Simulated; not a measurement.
LuZnCuAs2

Input file:

```
crystal:
  lattice:
    - [4.10184302, 0.0, 0.0]
    - [-2.05092151, 3.55230025, 0.0]
    - [0.0, 0.0, 6.68225771]
  atoms:
    - { symbol: As, position: [0.6666666667, 0.3333333333, 0.24571] }
    - { symbol: As, position: [0.0, 0.0, 0.755413] }
    - { symbol: Cu, position: [0.6666666667, 0.3333333333, 0.636528] }
    - { symbol: Lu, position: [0.3333333333, 0.6666666667, 0.983225] }
    - { symbol: Zn, position: [0.0, 0.0, 0.379124] }
basis:
  ecutwfc: 420
kpoints:
  mp_grid: { grid: [9, 9, 6] }
hamiltonian:
  xc: pbesol
scf:
  occupations: { method: gaussian, width: 0.05 }
output:
  forces: true
  stress: true
  eigenvalues: true
  write_density: true
  write_potential: true
  elf: true
  volumetric_format: npy
relax:
  adjacent_minimum: "off"
  f_tol: 0.005
  max_steps: 80
  cell: { stress_tol: 0.05 }
```

Launched as:

```sh
dft run input.yaml --threads 8 --pin off --max-ram 14336MiB --backend cpu --events-out ev --progress --plain --runs-dir out
```

Below, planes, directions and counts refer to the conventional cell (a = 4.02 Å, b = 4.02 Å, c = 6.56 Å, α = 90.00°, β = 90.00°, γ = 120.00°).

The fields are those of the run's last geometry, not of the input's.

Space group P3m1; a structure from a database of computed crystals, not necessarily the ambient phase; computed without spin polarisation.

Level of theory: DFT PBEsol, scalar-relativistic, plane waves, PAW.

The density is the valence pseudo-density of a PAW calculation; it isn't the true density close to the nuclei.

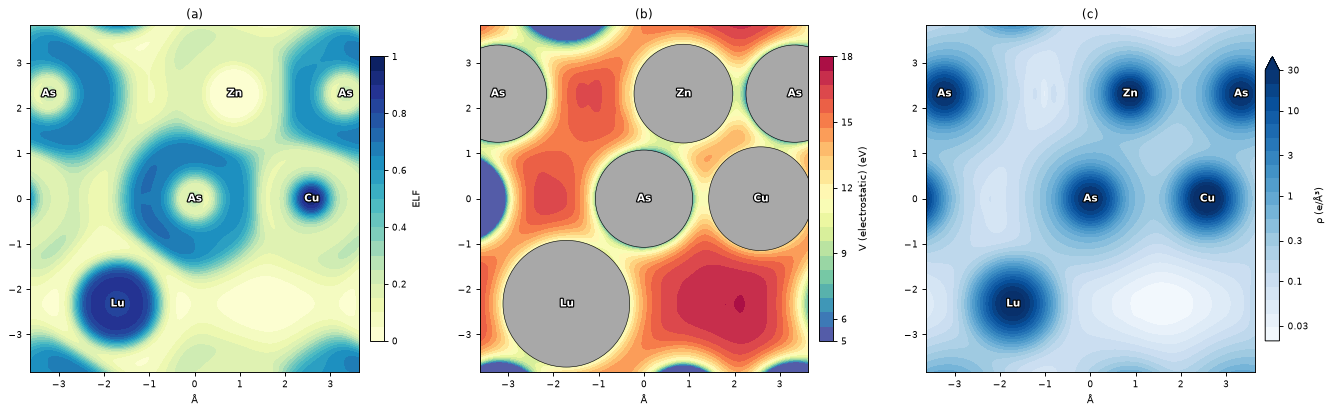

Figure 1. (a) electron localisation function; (b) electrostatic potential energy of an electron; (c) valence charge density (pseudo) on the (110) plane of the conventional cell. Grey discs cover the atomic cores in the potential map.

Question: Read the bonding off the picture.

Answer:
- Atoms in the plane: As, Cu, Lu and Zn.
- Cu–As (2.44 Å): ρ is about 0.42 e/Å³ halfway; the ELF is about 0.45 at the midpoint.
- Zn–As (2.46 Å): ρ is about 0.42 e/Å³ halfway, with its minimum of 0.36 e/Å³ about 1.1 Å from Zn; the ELF is about 0.50 at the midpoint.
- Cu–As (2.57 Å): the density is about 0.33 e/Å³ at the midpoint; the ELF is about 0.40 at the midpoint.
- Lu–As (2.89 Å): ρ at the midpoint is about 0.25 e/Å³; the ELF is about 0.35 at the midpoint.
- Between the atoms the lowest density in this plane is 0.02 e/Å³.
- The features right at Cu and Lu lie inside the PAW spheres, where the map follows smoothed inner orbitals and isn't to be read closely.
- Outside the cores the potential energy rises away from the atoms and is highest about 2.4 Å from the nearest atoms; its zero is arbitrary.

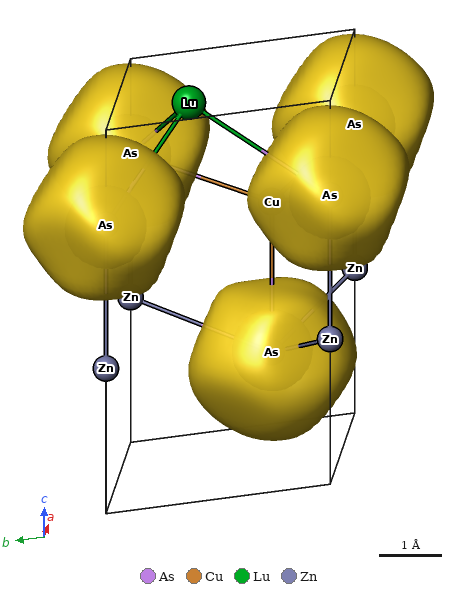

Figure 2. Isosurface of the electron localisation function at 0.55 (yellow), seen at an oblique angle. Only the valence region is drawn (cores and ρ < 0.01 e/Å³ removed). Sticks mark near contacts.

Question: What do the ELF domains correspond to?

Answer: The surface consists of two regions wrapped around As (the valence shell of each), counted in one cell of 5 atoms. Any copies at cell faces, edges or corners count once.

Question: Metal or insulator at this level of theory?

Answer: It is gapless in this calculation (a metal or semimetal).

Cost: the PBEsol cell relaxation behind this (5 atoms in its input) needed 42 s of wall time on 8 threads of Intel Xeon 6975P-C (Granite Rapids), with a peak memory of 0.82 GiB. The host was shared with other jobs. The program was a development build.
